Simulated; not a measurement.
## Lattice dynamics of SbAs (R3m)

Wanted: phonon frequencies of SbAs (R3m) and what follows from them.

Method: DFT PBEsol, scalar-relativistic, plane waves, PAW.

## (1) The structure

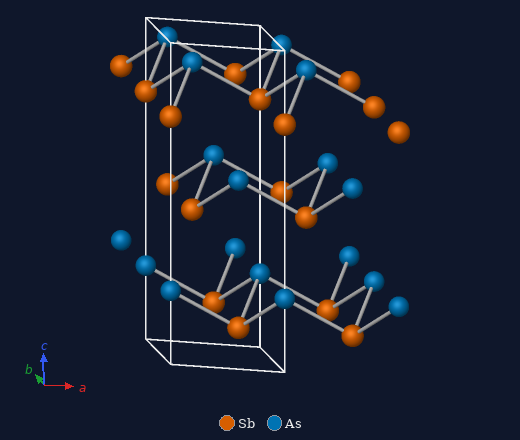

Start, viewed slightly off an axis; antimony orange, arsenic blue. 2×2×1 cells are drawn. This picture shows the conventional cell, with its axes. Bonds to atoms that aren't drawn are left out. Some periodic images of atoms are drawn too.

## (2) Relaxation

Harmonic phonons are second derivatives at a point where the forces vanish, and they are wanted at zero stress, so atoms and cell are relaxed first.

Input file input.yaml:

```yaml
crystal:
  lattice:
    - [2.0327141219, 1.1735880455, 3.7165943]
    - [-2.0327141219, 1.1735880455, 3.7165943]
    - [0.0, -2.3471760909, 3.7165943]
  atoms:
    - { symbol: Sb, position: [0.22909841, 0.22909841, 0.22909841] }
    - { symbol: As, position: [0.77089959, 0.77089959, 0.77089959] }
kpoints:
  mp_grid: { grid: [15, 15, 15] }
hamiltonian:
  xc: pbesol
scf:
  occupations: { method: gaussian, width: 0.1 }
output:
  forces: true
  stress: true
  eigenvalues: true
  write_density: true
  write_potential: true
  elf: true
  volumetric_format: npy
relax:
  adjacent_minimum: "off"
  f_tol: 0.005
  max_steps: 80
  cell: { stress_tol: 0.05 }
```

Started as:

```console
dft run input.yaml --threads 4 --pin off --max-ram 14336MiB --backend cpu --events-out ev --progress --plain --runs-dir out
```

Numbers of over 12 decimals in the logs are rounded to 6 here.

The program printed:

```text
Engine: dft, aarch64-unknown-linux-gnu
Pseudopotentials: kind: paw
Pseudopotential: Sb, paw, valence charge 15, recommended cutoff 420 eV (normal), Sb.paw
Pseudopotential: As, paw, valence charge 15, recommended cutoff 420 eV (normal), As.paw
Functional definition: PBEsol
  exchange = pbesol_x
  correlation = pbesol_c
Crystal: 2 atoms, lattice volume = 53.197 Å³
Basis set: ecut = 420 eV, 1027 PW (Γ), exchange–correlation on 60×60×60 points (8 copies of the dense FFT grid, shifted against one another)
Bands: 19, of which v1, the nominal top of the filled ones, is band 15 counted from 1 (14 counted from 0)
Symmetry: 6 space group operations
Space group: R3m (ITA 160), of the structure as read, at distance tolerance 3.8e-5 Å
k-points: 344 of 3375 (time reversal used)
Non-local potential: Sb, projectors of the file, l = 0: 2, l = 1: 2, l = 2: 2, l = 3: 2
Non-local potential: As, projectors of the file, l = 0: 2, l = 1: 2, l = 2: 3, l = 3: 1
PAW form: soft (Blöchl's): semilocal exchange-correlation on the pseudo side does not see the compensation charge
PAW frozen core: Sb, regenerated for the run's functional, and the local potential with it (the file was generated under x = pbe(κ = 0.804, μ = 0.219515), c = pbe(β = 0.066725))
PAW frozen core: As, regenerated for the run's functional, and the local potential with it (the file was generated under x = pbe(κ = 0.804, μ = 0.219515), c = pbe(β = 0.066725))
PAW one-centre angular grid: Sb, 590 points (default); XC on 64 Gauss nodes
PAW one-centre angular grid: As, 590 points (default); XC on 64 Gauss nodes
Initial density: superposition of atomic densities (neutral atoms: chi_scale 0, normalization atom), corrected by the library's trained network
Initial wavefunctions: pseudopotential atomic-orbital guess
Functional: x = pbesol(κ = 0.804, μ = 0.123457), c = pbesol(β = 0.046)
SCF iter   1: F=—  HF=-11221.101076 eV  |F-HF|=—  |Δ(HF+E_count)|=         —  Δρ=3.09e-3  dr2=7.62e-3  ethr=1.77e-3  ⟨swp⟩=5.6  Hψ=32002  notcnv=0
preconditioner: auto → Kerker (q_TF=auto, 2.480 Å⁻¹)  [metal: Δε(μ)=0.025 eV  Ē_g=9.203 eV  σ=0.100 eV  W_gap=0.14  n_scr=14 (ndim 8)  ℏωp=16.1 eV  f_vac=0.006  D(μ)=0.27/eV (n_scr^D=0)]
SCF iter   2: F=—  HF=-11221.098135 eV  |F-HF|=—  |Δ(HF+E_count)|=   2.94e-3  Δρ=1.62e-3  dr2=1.75e-3  ethr=2.54e-5  ⟨swp⟩=1.6  Hψ=9858  notcnv=0
SCF iter   3: F=—  HF=-11221.097769 eV  |F-HF|=—  |Δ(HF+E_count)|=   3.66e-4  Δρ=4.19e-4  dr2=1.42e-4  ethr=5.85e-6  ⟨swp⟩=2.8  Hψ=9995  notcnv=0
SCF iter   4: F=—  HF=-11221.097755 eV  |F-HF|=—  |Δ(HF+E_count)|=   1.37e-5  Δρ=1.82e-4  dr2=2.34e-5  ethr=4.72e-7  ⟨swp⟩=2.9  Hψ=11423  notcnv=0
SCF iter   5: F=—  HF=-11221.097758 eV  |F-HF|=—  |Δ(HF+E_count)|=   2.77e-6  Δρ=5.04e-5  dr2=2.35e-6  ethr=7.80e-8  ⟨swp⟩=2.0  Hψ=11690  notcnv=0
SCF iter   6: F=—  HF=-11221.097758 eV  |F-HF|=—  |Δ(HF+E_count)|=   1.69e-7  Δρ=2.43e-5  dr2=2.76e-7  ethr=7.82e-9  ⟨swp⟩=2.0  Hψ=11699  notcnv=0
SCF iter   7: F=-11221.097758 eV  HF=-11221.097758 eV  |F-HF|=4.46e-9  |Δ(HF+E_count)|=   3.20e-7  Δρ=8.89e-6  dr2=4.30e-8  ethr=3.33e-10  ⟨swp⟩=9.3  Hψ=49242  notcnv=0
SCF 1 converged in 7 iterations: F = -11221.097758 eV  dr2 = 4.30e-8
  Residual-converged pass: ⟨swp⟩=1.0  Hψ=7926  notcnv=0  max |occ|·‖R‖ = 7.1e-9 eV (tolerance 1.0e-8 eV)  dr2=4.30e-8  dr2_onsite=4.62e-9  max |Δocc| = 3.3e-11
  greatest PAW one-centre occupation: 0.999 electrons in one spin orbital (limit 2), on the As atom at site 1 (counted from 0), in its partial waves of l = 2
relax step   1: F+E_penalty+E_count = -11221.09775777 eV  Δ(F+E_penalty+E_count) = +0.000e0 eV  max|allowed force component| = 1.101e-1 eV/Å  Δτ_max = 0.0000 Å  P = -1.670 GPa  Ω = 53.197 Å³  (7 SCF iters, dr2 threshold 1.00e-7 eV, accepted)
Crystal: 2 atoms, lattice volume = 48.716 Å³
Basis set: ecut = 420 eV, 941 PW (Γ), exchange–correlation on 60×60×60 points (8 copies of the dense FFT grid, shifted against one another)
Initial density: handed on by an earlier stage of this run
Initial wavefunctions: those handed on with the density
iter 1 solved again at ethr=1.70e-5 eV; its pass at ethr=3.10e-3 eV (dr2=5.09e-3 eV) is discarded
SCF iter   1: F=—  HF=-11221.111587 eV  |F-HF|=—  |Δ(HF+E_count)|=         —  Δρ=3.91e-3  dr2=5.10e-3  ethr=1.70e-5  ⟨swp⟩=2.0  Hψ=40189  notcnv=0
preconditioner: auto → Kerker (q_TF=auto, 2.517 Å⁻¹)  [metal: Δε(μ)=0.090 eV  Ē_g=9.554 eV  σ=0.100 eV  W_gap=0.47  n_scr=14 (ndim 8)  ℏωp=16.8 eV  f_vac=0.000  D(μ)=0.25/eV (n_scr^D=0)]
SCF iter   2: F=—  HF=-11221.110864 eV  |F-HF|=—  |Δ(HF+E_count)|=   7.24e-4  Δρ=2.29e-3  dr2=1.76e-3  ethr=1.70e-5  ⟨swp⟩=1.0  Hψ=6536  notcnv=0
SCF iter   3: F=—  HF=-11221.110669 eV  |F-HF|=—  |Δ(HF+E_count)|=   1.95e-4  Δρ=3.12e-4  dr2=5.77e-5  ethr=5.87e-6  ⟨swp⟩=3.0  Hψ=11713  notcnv=0
SCF iter   4: F=—  HF=-11221.110676 eV  |F-HF|=—  |Δ(HF+E_count)|=   6.86e-6  Δρ=1.42e-4  dr2=1.43e-5  ethr=1.92e-7  ⟨swp⟩=2.0  Hψ=11571  notcnv=0
SCF iter   5: F=—  HF=-11221.110674 eV  |F-HF|=—  |Δ(HF+E_count)|=   1.77e-6  Δρ=5.34e-5  dr2=2.48e-6  ethr=4.77e-8  ⟨swp⟩=2.0  Hψ=11693  notcnv=0
SCF iter   6: F=—  HF=-11221.110675 eV  |F-HF|=—  |Δ(HF+E_count)|=   3.93e-7  Δρ=2.18e-5  dr2=3.53e-7  ethr=8.25e-9  ⟨swp⟩=2.0  Hψ=11108  notcnv=0
SCF iter   7: F=-11221.110675 eV  HF=-11221.110675 eV  |F-HF|=2.49e-9  |Δ(HF+E_count)|=   2.43e-9  Δρ=5.71e-6  dr2=2.37e-8  ethr=6.67e-10  ⟨swp⟩=8.7  Hψ=41246  notcnv=0
SCF 2 converged in 7 iterations: F = -11221.110675 eV  dr2 = 2.37e-8
relax step   2: F+E_penalty+E_count = -11221.11067473 eV  Δ(F+E_penalty+E_count) = -1.292e-2 eV  max|allowed force component| = 6.902e-2 eV/Å  Δτ_max = 0.0674 Å  P = +1.665 GPa  Ω = 48.716 Å³  energy of the carried Pulay correction = +8.994e-4 eV  (7 SCF iters, dr2 threshold 2.00e-7 eV, accepted)
Crystal: 2 atoms, lattice volume = 50.252 Å³
Basis set: ecut = 420 eV, 983 PW (Γ), exchange–correlation on 60×60×60 points (8 copies of the dense FFT grid, shifted against one another)
iter 1 solved again at ethr=2.17e-6 eV; its pass at ethr=3.10e-3 eV (dr2=6.51e-4 eV) is discarded
SCF iter   1: F=—  HF=-11221.125254 eV  |F-HF|=—  |Δ(HF+E_count)|=         —  Δρ=1.30e-3  dr2=7.04e-4  ethr=2.17e-6  ⟨swp⟩=2.0  Hψ=43858  notcnv=0
preconditioner: auto → Kerker (q_TF=auto, 2.504 Å⁻¹)  [metal: Δε(μ)=0.018 eV  Ē_g=9.421 eV  σ=0.100 eV  W_gap=0.10  n_scr=14 (ndim 8)  ℏωp=16.6 eV  f_vac=0.002  D(μ)=0.21/eV (n_scr^D=0)]
SCF iter   2: F=—  HF=-11221.125183 eV  |F-HF|=—  |Δ(HF+E_count)|=   7.15e-5  Δρ=7.93e-4  dr2=2.70e-4  ethr=2.17e-6  ⟨swp⟩=1.0  Hψ=6536  notcnv=0
SCF iter   3: F=—  HF=-11221.125173 eV  |F-HF|=—  |Δ(HF+E_count)|=   9.26e-6  Δρ=1.36e-4  dr2=1.17e-5  ethr=8.98e-7  ⟨swp⟩=3.0  Hψ=11697  notcnv=0
SCF iter   4: F=—  HF=-11221.125173 eV  |F-HF|=—  |Δ(HF+E_count)|=   1.72e-7  Δρ=7.88e-5  dr2=4.26e-6  ethr=3.88e-8  ⟨swp⟩=2.0  Hψ=11512  notcnv=0
SCF iter   5: F=—  HF=-11221.125174 eV  |F-HF|=—  |Δ(HF+E_count)|=   6.53e-7  Δρ=2.60e-5  dr2=5.73e-7  ethr=1.42e-8  ⟨swp⟩=2.8  Hψ=11912  notcnv=0
SCF iter   6: F=-11221.125174 eV  HF=-11221.125174 eV  |F-HF|=1.08e-9  |Δ(HF+E_count)|=   1.24e-7  Δρ=6.93e-6  dr2=4.07e-8  ethr=6.67e-10  ⟨swp⟩=10.0  Hψ=47473  notcnv=0
SCF 3 converged in 6 iterations: F = -11221.125174 eV  dr2 = 4.07e-8
relax step   3: F+E_penalty+E_count = -11221.12517386 eV  Δ(F+E_penalty+E_count) = -1.450e-2 eV  max|allowed force component| = 4.835e-3 eV/Å  Δτ_max = 0.0224 Å  P = +0.053 GPa  Ω = 50.252 Å³  energy of the carried Pulay correction = +5.824e-4 eV  (6 SCF iters, dr2 threshold 2.00e-7 eV, accepted)
[...]
relax step   4: F+E_penalty+E_count = -11221.12692348 eV  Δ(F+E_penalty+E_count) = -1.750e-3 eV  max|allowed force component| = 3.076e-2 eV/Å  Δτ_max = 0.0024 Å  P = +0.059 GPa  Ω = 50.086 Å³  energy of the carried Pulay correction = +6.162e-4 eV  (4 SCF iters, dr2 threshold 2.00e-7 eV, accepted)
[...]
relax step   5: F+E_penalty+E_count = -11221.12591407 eV  Δ(F+E_penalty+E_count) = +1.009e-3 eV  max|allowed force component| = 1.016e-1 eV/Å  Δτ_max = 0.0154 Å  P = -0.421 GPa  Ω = 50.072 Å³  energy of the carried Pulay correction = +6.189e-4 eV  (6 SCF iters, dr2 threshold 5.91e-8 eV, rejected (line search))
[...]
relax step   6: F+E_penalty+E_count = -11221.12706039 eV  Δ(F+E_penalty+E_count) = -1.369e-4 eV  max|allowed force component| = 9.357e-4 eV/Å  Δτ_max = 0.0044 Å  P = -0.006 GPa  Ω = 50.022 Å³  energy of the carried Pulay correction = +6.292e-4 eV  (9 SCF iters, accepted)
Initial wavefunctions: pseudopotential atomic-orbital guess (no wavefunctions were taken with the density)
iter 1 solved again at ethr=2.38e-7 eV; its pass at ethr=3.10e-3 eV (dr2=7.15e-5 eV) is discarded
SCF iter   1: F=—  HF=-11221.126449 eV  |F-HF|=—  |Δ(HF+E_count)|=         —  Δρ=6.08e-5  dr2=2.53e-7  ethr=2.38e-7  ⟨swp⟩=2.7  Hψ=47345  notcnv=0
preconditioner: auto → Kerker (q_TF=auto, 2.505 Å⁻¹)  [metal: Δε(μ)=0.020 eV  Ē_g=9.436 eV  σ=0.100 eV  W_gap=0.11  n_scr=14 (ndim 8)  ℏωp=16.6 eV  f_vac=0.000  D(μ)=0.21/eV (n_scr^D=0)]
SCF iter   2: F=—  HF=-11221.126449 eV  |F-HF|=—  |Δ(HF+E_count)|=   1.48e-7  Δρ=3.44e-5  dr2=1.29e-7  ethr=8.42e-10  ⟨swp⟩=2.0  Hψ=11684  notcnv=0
SCF iter   3: F=—  HF=-11221.126449 eV  |F-HF|=—  |Δ(HF+E_count)|=   1.18e-7  Δρ=1.19e-5  dr2=1.65e-8  ethr=4.31e-10  ⟨swp⟩=2.1  Hψ=8201  notcnv=0
SCF iter   4: F=—  HF=-11221.126449 eV  |F-HF|=—  |Δ(HF+E_count)|=   8.98e-9  Δρ=1.52e-6  dr2=5.65e-10  ethr=5.51e-11  ⟨swp⟩=2.0  Hψ=11684  notcnv=0
SCF iter   5: F=-11221.126449 eV  HF=-11221.126449 eV  |F-HF|=9.09e-12  |Δ(HF+E_count)|=  8.91e-11  Δρ=1.45e-7  dr2=9.52e-12  ethr=1.00e-12  ⟨swp⟩=4.9  Hψ=30604  notcnv=0
SCF 7 converged in 5 iterations: F = -11221.126449 eV  dr2 = 9.52e-12
relax step   7: F+E_penalty+E_count = -11221.12644929 eV  Δ(F+E_penalty+E_count) = +6.111e-4 eV  max|allowed force component| = 8.820e-4 eV/Å  Δτ_max = 0.0000 Å  P = -0.006 GPa  Ω = 50.022 Å³  stress off target by 1.47e-2 GPa  SCF on the basis re-selected at this cell (its energy is not comparable with the rows above)  (5 SCF iters)
basis re-selected at this cell: Δ(F+E_penalty+E_count) = +6.111e-4 eV, ΔP = -0.001 GPa vs the last step (what re-selecting the basis moved, of the pressure what is left beyond the Pulay correction that the steps carried, after the strain that the cell walked since its last selection, with what the two solves' SCF thresholds leave and, on support functions, any second-order correction that the steps lacked; it is no m [...]
SCF converged after 5 iterations
Free energy (F): -11221.126449 eV
Harris-Foulkes:  -11221.126449 eV  (|F-HF|=9.09e-12)
Internal energy: -11221.125408 eV  (E = F + TS)
E sigma→0 (E₀):  -11221.125928 eV
Entropy (-TS):   -0.001042 eV (-0.521 meV/atom)
Fermi energy:    10.607965 eV
--- Per-component energies (eV) ---
  E_band       = -392.798226
  E_kinetic    = 310.273863
  E_local      = -3226.519277  (includes V_loc(G=0)·N_el)
  E_nonlocal   = -304.490770
  E_hartree    = 1632.855539
  E_xc         = -216.470028
  E_vxc        = -176.191541  (∫ρ·V_xc dr)
  E_paw        = -6291.823343  (= ΣΔE_a)
  E_vpaw       = -261.581674  (= ΣTr[D̂ρ^β])
  E_aug_tail   = 0.000006  (compensation charges beyond the density's cutoff)
  E_ewald      = -3126.249684
  E_core_change = 1.298286  (= ΣΔE_core)
  E_smearing   = -0.001042  (= −TS)
  E_closure    = 0.000000  (closes the sum)
  Σ components = -11221.126449   (vs F -11221.126449, Δ=0.00e0)
--- Forces (eV/Å), atoms counted from 1 ---
  atom   1  Sb     0.00000000    -0.00000000    -0.00088197
  atom   2  As    -0.00000000     0.00000000     0.00088194
  max |Σ_I F_I| component: 3.05e-8 eV/Å
--- Stress (GPa, compression-positive) ---
       -0.002238      -0.000000      -0.000000
       -0.000000      -0.002238      -0.000000
       -0.000000      -0.000000      -0.014686
  P = ⅓ Tr σ = -0.0064 GPa (-0.064 kbar)
--- Band table (eV; the first three rows and the last of 344) ---
  k-point 0: bands = [... 11 lower, 5.4847, 8.4949, 8.7261, 8.7261, 13.0951, 13.8047, 13.8047, 16.3461]
  k-point 1: bands = [... 11 lower, 5.2393, 8.5177, 8.7125, 8.8183, 13.0671, 13.6412, 13.6638, 16.0606]
  k-point 2: bands = [... 11 lower, 4.6206, 8.5236, 8.6776, 9.0614, 12.8954, 13.2342, 13.2763, 15.7338]
  k-point 343: bands = [... 11 lower, 1.0278, 8.3523, 8.9883, 10.2707, 10.9456, 11.1636, 12.6128, 18.1387]
--- Relaxed structure (6 steps of the walk, 5 accepted, 1 SCFs on fresh bases) ---
  F+E_penalty+E_count = -11221.12644929 eV   max|allowed force component| = 8.820e-4 eV/Å   (the final SCF, on the basis selected at the relaxed cell)
  cell:  # Å, volume = 50.0222 Å³
    - [2.027478, 1.170565, 3.512850]
    - [-2.027478, 1.170565, 3.512850]
    - [0, -2.341130, 3.512850]
  atoms:
    - { symbol: Sb, position: [0.233747, 0.233747, 0.233747] }
    - { symbol: As, position: [0.766251, 0.766251, 0.766251] }
```

Wall time 55 s (4 threads of Arm Neoverse V2, shared host); peak memory 0.7 GiB; 3.6 min of CPU time.

Step by step:

```csv
step,energy less that of the first step (eV),largest force component (eV/Å),pressure (GPa),volume (Å³)
1,0.0000,0.1101,-1.67,53.20
2,-0.0129,0.0690,1.67,48.72
3,-0.0274,0.0048,0.05,50.25
4,-0.0292,0.0308,0.06,50.09
5,-0.0282,0.1016,-0.42,50.07
6,-0.0293,0.0009,-0.01,50.02
7*,-0.0287,0.0009,-0.01,50.02
```

Relaxation steps marked * repeat the geometry before them on a plane-wave basis chosen anew for their cell, so energy and pressure can jump there. Relaxation step 5 was tried and not accepted.

The run keeps the 6 symmetry operations that it works with, so distortions that break them were not tested.

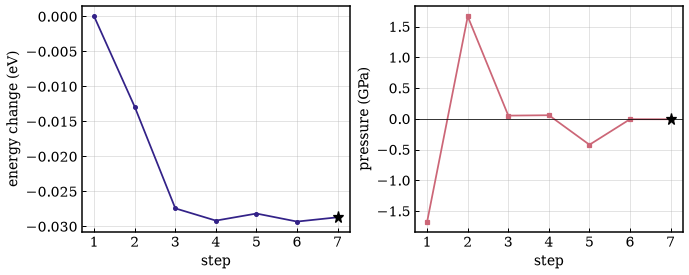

Energy and pressure along the relaxation. Stars mark steps on a basis chosen anew.

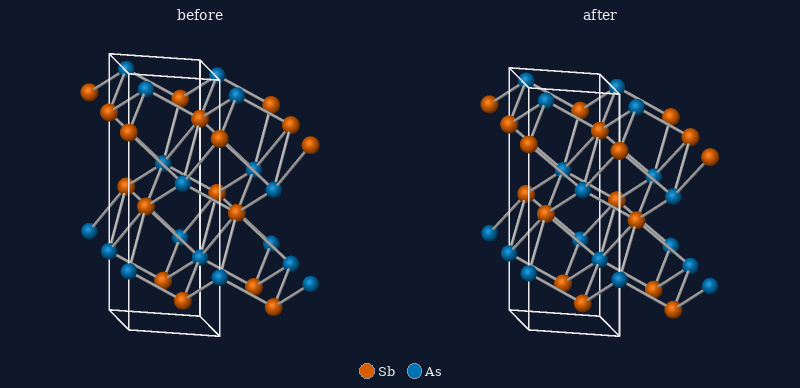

Before and after, at one scale.

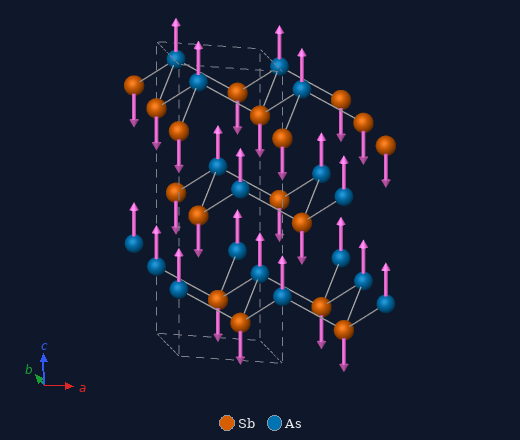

Displacements in the relaxation, exaggerated, measured against the changing cell; the longest in the cell stands for 0.05 Å. Bonds to atoms that aren't drawn are left out. 2×2×1 conventional cells are drawn. Some periodic images of atoms are drawn too.

```csv
"conventional cell, symmetrised",before,after,change
a (Å),4.065,4.055,-0.3 %
b (Å),4.065,4.055,-0.3 %
c (Å),11.150,10.539,-5.5 %
volume (Å³/atom),26.60,25.01,-6.0 %
```

The atoms that moved most (Å, as changes of fractional coordinates times the final cell):

```csv
atom,dx,dy,dz,length
Sb1,0.000,0.000,0.049,0.049
As2,0.000,0.000,-0.049,0.049
```

The relaxed structure:

```xyz
2
Lattice="2.0275 1.1706 3.5128 -2.0275 1.1706 3.5128 0.0000 -2.3411 3.5128" Properties=species:S:1:pos:R:3 pbc="T T T"
Sb    0.0000    0.0000    2.4634
As    0.0000    0.0000    8.0752
```

Numbers from this step:

- pressure: -0.006388 GPa
- volume per atom: 25.01 Å³
- gap on the k-mesh: 0 eV

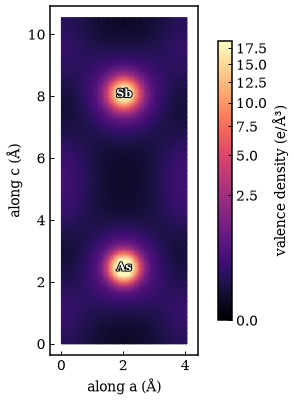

Valence density in the ac plane of the conventional cell at fractional y = 0.000, with atoms of Sb and As within 0.2 Å of it. It is the smooth field of the valence electrons, not physical close to the nuclei. The map starts off the cell's origin, so that atoms lie inside it. The colour scale is stretched toward low values.

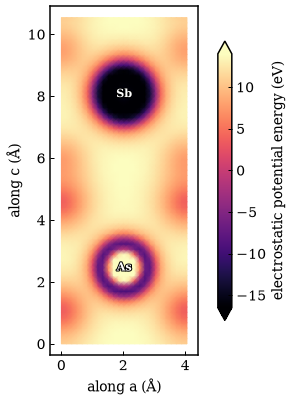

Electrostatic potential energy in the ac plane of the conventional cell at fractional y = 0.000, with atoms of Sb and As within 0.2 Å of it. With pseudopotentials it is smooth inside the atoms' cores, unlike the true potential. The map starts off the cell's origin, so that atoms lie inside it.

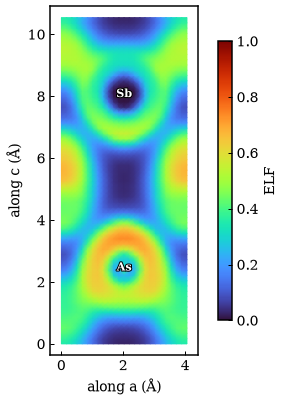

ELF in the ac plane of the conventional cell at fractional y = 0.000, with atoms of Sb and As within 0.2 Å of it. It is the smooth field of the valence electrons, not physical close to the nuclei. The map starts off the cell's origin, so that atoms lie inside it.

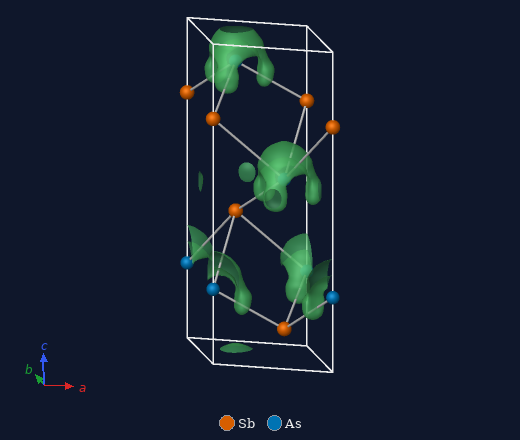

Surface of ELF = 0.65.

In this step the volume went from 26.60 to 25.01 Å³/atom.

## (3) Relaxing to small forces for the phonons

Phonons need a cell at rest on their own settings, so the relaxation is repeated with tight tolerances on forces and stress on the k mesh and occupations of the first response run.

Input file input.yaml:

```yaml
crystal:
  lattice:
    - [2.0274778854, 1.1705649029, 3.5128497723]
    - [-2.0274778854, 1.1705649029, 3.5128497723]
    - [0.0, -2.3411298059, 3.5128497723]
  atoms:
    - { symbol: Sb, position: [0.2337473978, 0.2337473978, 0.2337473978] }
    - { symbol: As, position: [0.7662506022, 0.7662506022, 0.7662506022] }
kpoints:
  mp_grid: { grid: [15, 15, 15] }
hamiltonian:
  xc: pbesol
scf:
  occupations: { method: methfessel_paxton, width: 0.2 }
output:
  forces: true
  stress: true
  eigenvalues: true
relax:
  adjacent_minimum: "off"
  f_tol: 0.001
  max_steps: 60
  cell: { stress_tol: 0.01 }
```

The program printed:

```text
[...]
Crystal: 2 atoms, lattice volume = 50.022 Å³
Basis set: ecut = 420 eV, 965 PW (Γ), exchange–correlation on 60×60×60 points (8 copies of the dense FFT grid, shifted against one another)
Bands: 19, of which v1, the nominal top of the filled ones, is band 15 counted from 1 (14 counted from 0)
Symmetry: 6 space group operations
[...]
k-points: 344 of 3375 (time reversal used)
[...]
k-point 343: bands = [... 11 lower, 1.0310, 8.3489, 8.9851, 10.2672, 10.9417, 11.1611, 12.6104, 18.1404]
--- Relaxed structure (3 steps of the walk, 3 accepted, 1 SCFs on fresh bases) ---
[...]
cell:  # Å, volume = 50.0215 Å³
    - [2.027894, 1.170805, 3.511362]
    - [-2.027894, 1.170805, 3.511362]
    - [0, -2.341610, 3.511362]
  atoms:
    - { symbol: Sb, position: [0.233724, 0.233724, 0.233724] }
    - { symbol: As, position: [0.766274, 0.766274, 0.766274] }
[key lines of the parts left out:]
SCF converged after 6 iterations
Free energy (F): -11221.125748 eV
Fermi energy:    10.605046 eV
P = ⅓ Tr σ = 0.0006 GPa (0.006 kbar)
```

The job ended after 25 s (4 threads; peak memory 0.67 GiB; 97 s of CPU time).

(Continued in part 2 of 2.)

[Logs are printed without paths, hosts, clocks, repeated set-up lines and the standing remarks that a program may print on its own settings, such as how far it seeks lower states.]

[Hosts, paths, dates, database ids (printed as entryN), source tags and the programs' standing remarks are cut or masked in the printed files.]
